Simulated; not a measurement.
# Run report: MgAl₁₆In₇N₂₄ (charge −1), single-point calculation (part 1 of 2)

MgAl₁₆In₇N₂₄ (defect cell, 48 atoms in the cell, total charge −1), computed with DFT PBE, scalar-relativistic, plane waves, PAW, spin-polarised.

The structure derives from a Materials Project entry.

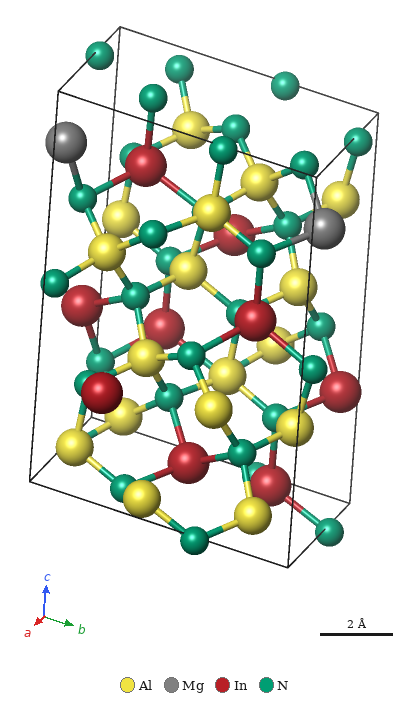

*The structure (ball-and-stick view of the cell of the calculation, seen slightly off an axis). An atom can appear more than once, as a periodic image.*

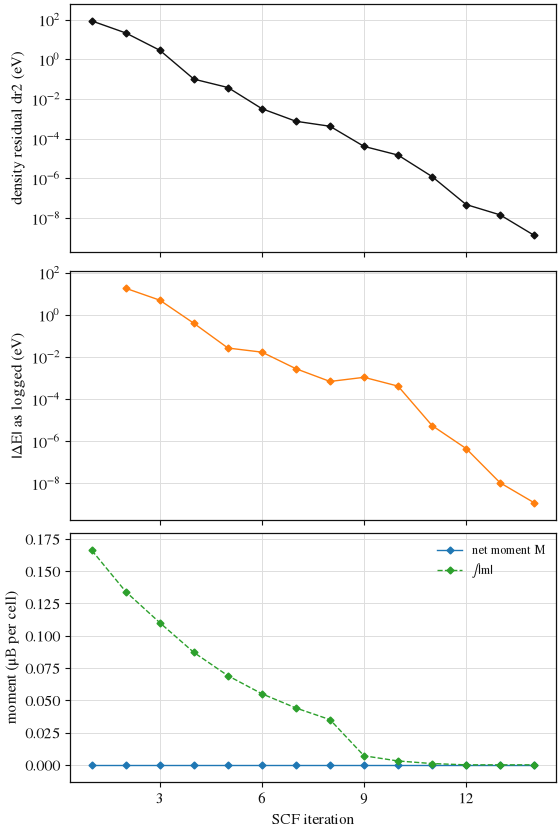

*Convergence of the self-consistent field: density residual dr2, size of the energy change and magnetic moment against the SCF iteration.*

The residual falls at every step. The net moment stays at 0.0 μB per cell, and ∫|m| falls to zero.

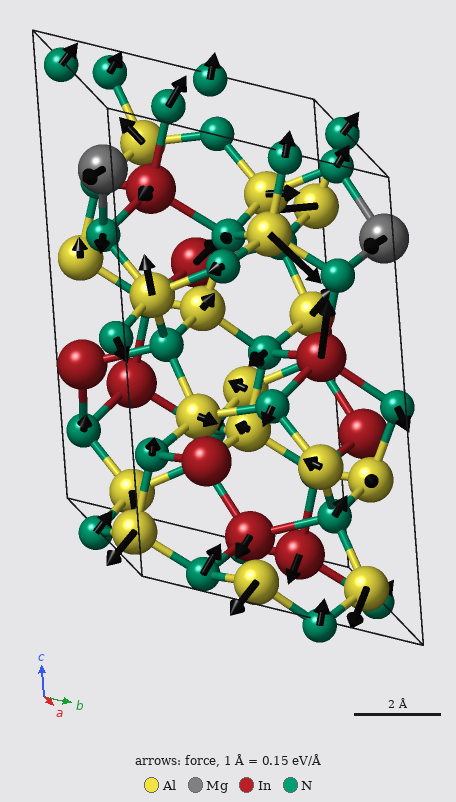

*Forces on the atoms as black arrows (ball-and-stick view of the cell of the calculation, seen slightly off an axis); the smallest are left out.*

The largest act on Al9, Al13 (0.25 eV/Å); In23 (0.24 eV/Å); Al3, Al8 (0.20 eV/Å); Al12 (0.19 eV/Å), among others. Atoms are counted from 1 in the order of the input and aren't labelled in the picture. The geometry is not a stationary point of this energy.

The input that produced these results follows, with the program's output.

Input
```yaml
crystal:
  lattice:
    - [4.880019, 2.805515, 5.199462]
    - [4.880019, -2.805515, -5.199462]
    - [-4.880019, 8.416545, -5.199462]
  atoms:
    - { symbol: Al, position: [0.7500587588, 0.1747557671, 0.5849688713] }
    - { symbol: Al, position: [0.5029810257, 0.6781570119, 0.8341239226] }
    - { symbol: Al, position: [0.2475163391, 0.1745964032, 0.0808843939] }
    - { symbol: Al, position: [-7.90253e-05, 0.6759372232, 0.333283152] }
    - { symbol: Al, position: [0.1554672102, 0.3306475338, 0.8341112989] }
    - { symbol: Al, position: [0.409679245, 0.8344010569, 0.5849515409] }
    - { symbol: Al, position: [0.6568673374, 0.3328324736, 0.3332859315] }
    - { symbol: Al, position: [0.905772151, 0.8328870388, 0.0808653131] }
    - { symbol: Al, position: [0.8686221123, 0.5859293051, 0.795944769] }
    - { symbol: Al, position: [0.1192459862, 0.0827567154, 0.5452866659] }
    - { symbol: Al, position: [0.3688366011, 0.5819490367, 0.2948551881] }
    - { symbol: Al, position: [0.6210974245, 0.0793972064, 0.0429984433] }
    - { symbol: Al, position: [0.2095133412, 0.9268090122, 0.795929372] }
    - { symbol: Al, position: [0.4620517686, 0.4255047401, 0.5452717671] }
    - { symbol: Al, position: [0.7124478051, 0.9255163752, 0.2948647672] }
    - { symbol: Al, position: [0.9631716314, 0.4214228207, 0.0429818634] }
    - { symbol: Mg, position: [0.8340674883, 0.0085210407, 0.8430692489], spin: 0.2 }
    - { symbol: In, position: [0.084293426, 0.5080405276, 0.5928604338] }
    - { symbol: In, position: [0.3353574162, 0.006367758, 0.3422202268] }
    - { symbol: In, position: [0.584639277, 0.5057090819, 0.0908460977] }
    - { symbol: In, position: [0.5354815709, 0.251647474, 0.7875986811] }
    - { symbol: In, position: [0.0321169202, 0.2560624862, 0.2886776259] }
    - { symbol: In, position: [0.7822462215, 0.7620366621, 0.5447782313] }
    - { symbol: In, position: [0.2818181683, 0.7561187308, 0.038439823] }
    - { symbol: "N", position: [0.3493975921, 0.0067903455, 0.9852185412] }
    - { symbol: "N", position: [0.8479882488, 0.0075831448, 0.4846248482] }
    - { symbol: "N", position: [0.5969043617, 0.5052030168, 0.7347508665] }
    - { symbol: "N", position: [0.0970851, 0.5064022209, 0.2344087957] }
    - { symbol: "N", position: [0.9779319424, 0.6353589555, 0.9852167213] }
    - { symbol: "N", position: [0.2290971397, 0.1373602555, 0.7347622235] }
    - { symbol: "N", position: [0.476518461, 0.6361304068, 0.4846161975] }
    - { symbol: "N", position: [0.727526206, 0.1368142521, 0.234398618] }
    - { symbol: "N", position: [0.9534071734, 0.387946327, 0.7117138188] }
    - { symbol: "N", position: [0.706823672, 0.8876487583, 0.9584180099], spin: 0.2 }
    - { symbol: "N", position: [0.4531362047, 0.3859059021, 0.2106398205] }
    - { symbol: "N", position: [0.2041044561, 0.8865729894, 0.4615320017] }
    - { symbol: "N", position: [0.0703464429, 0.2511021756, 0.9584343081], spin: 0.2 }
    - { symbol: "N", position: [0.3232541828, 0.7577746225, 0.7117019174] }
    - { symbol: "N", position: [0.5744702615, 0.2568962207, 0.4615251207] }
    - { symbol: "N", position: [0.8242305362, 0.7569895807, 0.2106116225] }
    - { symbol: "N", position: [0.7019260001, 0.2961374214, 0.9985002311] }
    - { symbol: "N", position: [0.2011367913, 0.2972199219, 0.4988496252] }
    - { symbol: "N", position: [0.9503154158, 0.8019721167, 0.7527794142], spin: 0.06 }
    - { symbol: "N", position: [0.4518969057, 0.7964191804, 0.2487925175] }
    - { symbol: "N", position: [0.6307254115, 0.0428030149, 0.6740667354], spin: 0.2 }
    - { symbol: "N", position: [0.3746617342, 0.5464014384, 0.9215498317] }
    - { symbol: "N", position: [0.1259255512, 0.0460706949, 0.1725016058] }
    - { symbol: "N", position: [0.8736878361, 0.5488151325, 0.4230093952] }
magnetization:
  spin_polarized: true
total_charge: -1
basis:
  ecutwfc: 420
  fft_grid_basis: typed
kpoints:
  mp_grid: { grid: [2, 2, 2] }
hamiltonian:
  xc: pbe
  pseudopotentials: { kind: paw }
scf:
  occupations: { method: gaussian, width: 0.05 }
output:
  forces: true
  stress: false
  eigenvalues: true
  bader: true
  write_density: true
  volumetric_format: npy
  populations: true
```

Run as:
```bash
dft run input.yaml --threads 4 --pin off --max-ram 10240MiB --backend cpu --events-out ev --progress --plain --runs-dir out
```

Log
```
Engine: dft, x86_64-unknown-linux-gnu
Pseudopotentials: kind: paw
Pseudopotential: Al, paw, valence charge 3, recommended cutoff 420 eV (normal), Al.paw
Pseudopotential: Mg, paw, valence charge 10, recommended cutoff 420 eV (normal), Mg.paw
Pseudopotential: In, paw, valence charge 13, recommended cutoff 420 eV (normal), In.paw
Pseudopotential: N, paw, valence charge 5, recommended cutoff 420 eV (normal), N.paw
Functional definition: PBE
  parameter kappa = 0.804
  parameter beta = 0.06672455060314922
  exchange = pbe_x(kappa = kappa, mu = beta*pi^2/3)
  correlation = pbe_c(beta = beta)
Crystal: 48 atoms, lattice volume = 569.485 Å³
Basis set: ecut = 420 eV, 11113 PW (Γ), exchange–correlation on 108×108×150 points (8 copies of the dense FFT grid, shifted against one another)
Bands: 184, of which v1, the nominal top of the filled ones, is band 135 counted from 1 (134 counted from 0)
Symmetry: 1 space group operations
Space group: P1 (ITA 1), of the structure as read, at distance tolerance 8.3e-5 Å
Magnetic group: BNS 1.1 (UNI 1), of the structure as read, at distance tolerance 8.3e-5 Å
k-points: 8
Non-local potential: Al, projectors of the file, l = 0: 2, l = 1: 2, l = 2: 1
Non-local potential: Mg, projectors of the file, l = 0: 3, l = 1: 2, l = 2: 1
Non-local potential: In, projectors of the file, l = 0: 2, l = 1: 2, l = 2: 2, l = 3: 2
Non-local potential: N, projectors of the file, l = 0: 2, l = 1: 2, l = 2: 1
PAW form: soft (Blöchl's): semilocal exchange-correlation on the pseudo side does not see the compensation charge
PAW one-centre angular grid: Al, 110 points (default); XC on 64 Gauss nodes
PAW one-centre angular grid: Mg, 110 points (default); XC on 64 Gauss nodes
PAW one-centre angular grid: In, 590 points (default); XC on 64 Gauss nodes
PAW one-centre angular grid: N, 110 points (default); XC on 64 Gauss nodes
Initial density: superposition of atomic densities (chi_scale 0.1, normalization cell, long waves kept (reshape's long-wave potential 0.08 eV rms))
Starting moments: Σ|m| = 0.86 μB on 5 of 48 sites
Initial wavefunctions: pseudopotential atomic-orbital guess
Functional: x = pbe(κ = 0.804, μ = 0.2195149727645171), c = pbe(β = 0.06672455060314922)
SCF iter   1: F=—  HF=-58981.697725 eV  |F-HF|=—  |Δ(HF+E_count)|=         —  Δρ=5.64e-2 (↑5.36e-2 ↓5.64e-2)  dr2=8.54e1  dr2_m=1.36e-1  M=0.000 μB ∫|m|=0.166 μB  β_m=0.30  ethr=3.10e-3  ⟨swp⟩=6.0  Hψ=11945  notcnv=0  defer=207
preconditioner: auto → Resta (q_TF=auto, 2.409 Å⁻¹)  ε∞=3.9  [insulator: Δε(μ)=3.281 eV  Ē_g=14.828 eV  σ=0.050 eV  W_gap=1.00  n_scr=132 (ndim 8)  ℏωp=25.2 eV  f_vac=0.000  D(μ)=0.00/eV (n_scr^D=0)  ε∞_Penn≈3.9]
spin=Collinear: Resta preconditioning applied to the charge; magnetization (m = ρ↑ − ρ↓) channel mixes plain (no charge-response kernel on spin).
SCF iter   2: F=—  HF=-58963.644368 eV  |F-HF|=—  |Δ(HF+E_count)|=    1.81e1  Δρ=2.92e-2 (↑2.75e-2 ↓2.92e-2)  dr2=2.11e1  dr2_m=6.95e-2  M=0.000 μB ∫|m|=0.134 μB  β_m=0.30  ethr=3.10e-3  ⟨swp⟩=2.2  Hψ=5508  notcnv=0  defer=690
SCF iter   3: F=—  HF=-58958.708724 eV  |F-HF|=—  |Δ(HF+E_count)|=    4.94e0  Δρ=1.55e-2 (↑1.55e-2 ↓1.54e-2)  dr2=2.83e0  dr2_m=3.60e-2  M=0.000 μB ∫|m|=0.110 μB  β_m=0.30  ethr=3.10e-3  ⟨swp⟩=2.9  Hψ=4478  notcnv=0  defer=690
SCF iter   4: F=—  HF=-58958.314813 eV  |F-HF|=—  |Δ(HF+E_count)|=   3.94e-1  Δρ=3.20e-3 (↑3.20e-3 ↓3.02e-3)  dr2=1.00e-1  dr2_m=1.86e-2  M=0.000 μB ∫|m|=0.087 μB  β_m=0.30  ethr=1.05e-3  ⟨swp⟩=3.1  Hψ=5650  notcnv=0  defer=680
SCF iter   5: F=—  HF=-58958.341336 eV  |F-HF|=—  |Δ(HF+E_count)|=   2.65e-2  Δρ=2.25e-3 (↑2.25e-3 ↓2.11e-3)  dr2=3.79e-2  dr2_m=9.88e-3  M=0.000 μB ∫|m|=0.069 μB  β_m=0.30  ethr=3.71e-5  ⟨swp⟩=1.1  Hψ=2265  notcnv=0  defer=680
SCF iter   6: F=—  HF=-58958.358270 eV  |F-HF|=—  |Δ(HF+E_count)|=   1.69e-2  Δρ=1.12e-3 (↑1.09e-3 ↓1.12e-3)  dr2=3.24e-3  dr2_m=5.30e-3  M=0.000 μB ∫|m|=0.055 μB  β_m=0.30  ethr=1.41e-5  ⟨swp⟩=2.0  Hψ=4471  notcnv=0  defer=680
SCF iter   7: F=—  HF=-58958.361031 eV  |F-HF|=—  |Δ(HF+E_count)|=   2.76e-3  Δρ=7.93e-4 (↑7.42e-4 ↓7.93e-4)  dr2=7.55e-4  dr2_m=2.87e-3  M=0.000 μB ∫|m|=0.044 μB  β_m=0.30  ethr=1.20e-6  ⟨swp⟩=2.0  Hψ=3912  notcnv=0  defer=680
Mixer restart at iter 7: flushing history
spin-set hold released at iteration 7 (site moments contracting): the magnetisation degrees of freedom join the quasi-Newton model from the next iteration; the mixer history was flushed
SCF iter   8: F=—  HF=-58958.361717 eV  |F-HF|=—  |Δ(HF+E_count)|=   6.86e-4  Δρ=5.79e-4 (↑5.56e-4 ↓5.79e-4)  dr2=4.24e-4  dr2_m=1.58e-3  M=0.000 μB ∫|m|=0.035 μB  β_m=0.65  ethr=2.80e-7  ⟨swp⟩=2.1  Hψ=3798  notcnv=0  defer=680
SCF iter   9: F=—  HF=-58958.362801 eV  |F-HF|=—  |Δ(HF+E_count)|=   1.08e-3  Δρ=7.80e-5 (↑6.04e-5 ↓7.80e-5)  dr2=4.10e-5  dr2_m=1.76e-5  M=0.000 μB ∫|m|=0.007 μB  β_m=0.71  ethr=1.57e-7  ⟨swp⟩=2.0  Hψ=4392  notcnv=0  defer=680
SCF iter  10: F=—  HF=-58958.363213 eV  |F-HF|=—  |Δ(HF+E_count)|=   4.12e-4  Δρ=3.95e-5 (↑3.95e-5 ↓2.83e-5)  dr2=1.50e-5  dr2_m=3.16e-6  M=0.000 μB ∫|m|=0.003 μB  β_m=0.75  ethr=1.52e-8  ⟨swp⟩=2.0  Hψ=4491  notcnv=0  defer=680
SCF iter  11: F=—  HF=-58958.363219 eV  |F-HF|=—  |Δ(HF+E_count)|=   5.53e-6  Δρ=9.83e-6 (↑8.11e-6 ↓9.83e-6)  dr2=1.24e-6  dr2_m=1.61e-7  M=0.000 μB ∫|m|=0.001 μB  β_m=0.75  ethr=5.56e-9  ⟨swp⟩=2.0  Hψ=4144  notcnv=0  defer=680
SCF iter  12: F=—  HF=-58958.363219 eV  |F-HF|=—  |Δ(HF+E_count)|=   4.50e-7  Δρ=1.45e-6 (↑1.41e-6 ↓1.45e-6)  dr2=4.85e-8  dr2_m=1.73e-9  M=0.000 μB ∫|m|=0.000 μB  β_m=0.77  ethr=3.70e-11  ⟨swp⟩=13.2  Hψ=19012  notcnv=0
SCF iter  13: F=—  HF=-58958.363219 eV  |F-HF|=—  |Δ(HF+E_count)|=   1.06e-8  Δρ=9.40e-7 (↑8.11e-7 ↓9.40e-7)  dr2=1.46e-8  dr2_m=9.04e-10  M=0.000 μB ∫|m|=0.000 μB  β_m=0.77  ethr=1.80e-11  ⟨swp⟩=3.0  Hψ=6975  notcnv=0
SCF iter  14: F=-58958.363219 eV  HF=-58958.363219 eV  |F-HF|=3.13e-10  |Δ(HF+E_count)|=   1.20e-9  Δρ=3.43e-7 (↑2.90e-7 ↓3.43e-7)  dr2=1.36e-9  dr2_m=1.85e-10  M=0.000 μB ∫|m|=0.000 μB  ethr=5.41e-12  ⟨swp⟩=2.4  Hψ=5190  notcnv=0
SCF 1 converged in 14 iterations: F = -58958.363219 eV  dr2 = 1.36e-9
  greatest PAW one-centre occupation: 1.000 electrons in one spin orbital (limit 2), on the Mg atom at site 16 (counted from 0), in its partial waves of l = 0
WARN: the starting moments were not kept: the SCF closed with an absolute magnetisation of 2.0e-5 μB, where they sum to 0.86 μB in size (5 sites). That is at most 0.1 of that sum. Measured as dr2_m measures the in/out step, that magnetisation stands 4.1e-11 eV from none, at or under the dr2_threshold of 1.0e-7 eV: it is no larger than a step whose dr2_m would equal this threshold. The system may hold no moment; this SCF shows only that its start led to no more than that. To try another start: raise the starting moments (crystal.atoms[].spin, magnetization.per_species, magnetization.initial_magnetization, or on a non-collinear deck that types none of these the spinor_matrix: blocks that start its atoms; where the total moment is fixed, keep their sum and leave initial_magnetization as it is; typed ones take the place of any that the run laid by itself, positive ones on a crystal's lanthanoids without a Hubbard term where scf.initial_density.shell_occupations: [] is typed) or, if the notice of its spin-set hold's release reads "site moments contracting" or "site moments show no strong build", lengthen the hold (scf.mixing.spin_hold: { on: { confirm: 4 } }). Each may lead to a state that holds a moment. A second SCF, from the converged charge density, with the starting moments and any scf.initial_density.shell_occupations laid on it anew, would have followed, and was not run: the deck does not ask for one (magnetization.retry_lost_moments is false, the default). To let it run, set magnetization.retry_lost_moments: true and run the deck again, where that key's refused combinations let it; where memory then withholds it, that run's warning says so.
SCF converged after 14 iterations
Magnetization: 0.0000 μB (135.0000 up, 135.0000 down)
Absolute magnetization: 0.0000 μB (∫|ρ↑−ρ↓|, with the PAW one-centre terms)
Spin contamination: 0.0000 ħ² per cell (⟨S²⟩ above its minimum at these occupations)
Per-site moments (μB) at R_I (Å): [(7.698124899451184e-8, 0.7754568553227296), (1.317320689466595e-7, 0.7725463254611671), (1.2206056213517865e-7, 0.7730871185377162), (1.203453900688254e-8, 0.7796815103038526), (1.315388198904375e-7, 0.7725362939940752), (7.736205142589737e-8, 0.77539982680823), (1.217350429046751e-8, 0.7796593962890894), (1.2197500908956988e-7, 0.773139119361329), (2.948701854551377e-8, 0.7761461632446974), (1.4900146149857732e-8, 0.778690117148059), (4.605481552951352e-12, 0.779754619257613), (1.2733571418384677e-7, 0.7782113883111029), (2.9734145961874396e-8, 0.7761153729510759), (1.4496034023145885e-8, 0.7786848941892142), (3.5163516174384256e-10, 0.7797364319358295), (1.2664410763854007e-7, 0.7781858781293512), (1.331889467882842e-7, 0.8706331431707028), (-8.158424422973958e-9, 0.889766760412971), (-6.224078766747025e-9, 0.8917160971325322), (-8.417845609989427e-9, 0.8940840469028055), (3.69052127625429e-8, 0.8939411374494909), (-1.1797163477532177e-8, 0.8915189315495683), (-1.2776675375126743e-10, 0.8871249807163917), (-1.2912611285702052e-8, 0.8910807300204349), (1.310128295707497e-7, 0.7801307344042908), (2.2118298748838776e-8, 0.7789187212550168), (-1.5256807668901986e-7, 0.7786848941892142), (4.475666325151662e-8, 0.7804569468287573), (1.3365999381273986e-7, 0.7800478026611901), (-1.5328824798961412e-7, 0.778690117148059), (2.4068131700078676e-8, 0.7789879563957862), (4.393230325605707e-8, 0.7804868147210838), (9.462325747975456e-8, 0.7809371390358513), (-3.19813520201713e-6, 0.7725463254611671), (4.6052923651554387e-8, 0.780193502959892), (9.205407497528197e-9, 0.7796815103038526), (-3.1950577702374378e-6, 0.7725362939940752), (9.397030703887435e-8, 0.7809562886911768), (8.163075352687052e-9, 0.7796593962890894), (4.542968046608024e-8, 0.7801432818624159), (9.393852605045795e-10, 0.7808920621741804), (3.367099596786061e-8, 0.7805682848037828), (-3.128731588017997e-7, 0.7761153729510759), (-1.3544705064249405e-8, 0.7805372327071879), (-1.7557849946611194e-6, 0.77539982680823), (4.4597753198378614e-8, 0.785073011255568), (1.734075409550981e-7, 0.7826375201255059), (-5.838692602275048e-8, 0.7816280048970408)]
Free energy (F): -58958.363219 eV
Harris-Foulkes:  -58958.363219 eV  (|F-HF|=3.13e-10)
Internal energy: -58958.363219 eV  (E = F + TS)
E sigma→0 (E₀):  -58958.363219 eV
Fermi energy:    9.162617 eV
--- Per-component energies (eV) ---
  E_band       = -103.199911
  E_kinetic    = 5384.910400
  E_local      = -15268.091159  (includes V_loc(G=0)·N_el)
  E_nonlocal   = 3935.076629
  E_hartree    = 5814.675171
  E_xc         = -3649.594580
  E_vxc        = -3077.128637  (∫ρ·V_xc dr)
  E_paw        = -39938.203903  (= ΣΔE_a)
  E_vpaw       = -2707.320592  (= ΣTr[D̂ρ^β])
  E_aug_tail   = 0.002468  (compensation charges beyond the density's cutoff)
  E_ewald      = -15237.138245
  E_smearing   = -0.000000  (= −TS)
  E_closure    = -0.000000  (closes the sum)
  E_deformation_potential = -17.134417  (in the stress; not in F)
  Σ components = -58958.363219   (vs F -58958.363219, Δ=0.00e0)
```

Run time: the run behind this (48 atoms in its input) took 2.2 min of wall time on 4 threads of Intel Xeon 6975P-C (Granite Rapids), with a peak memory of 3.1 GiB. The host was shared with other jobs. The program was a development build.
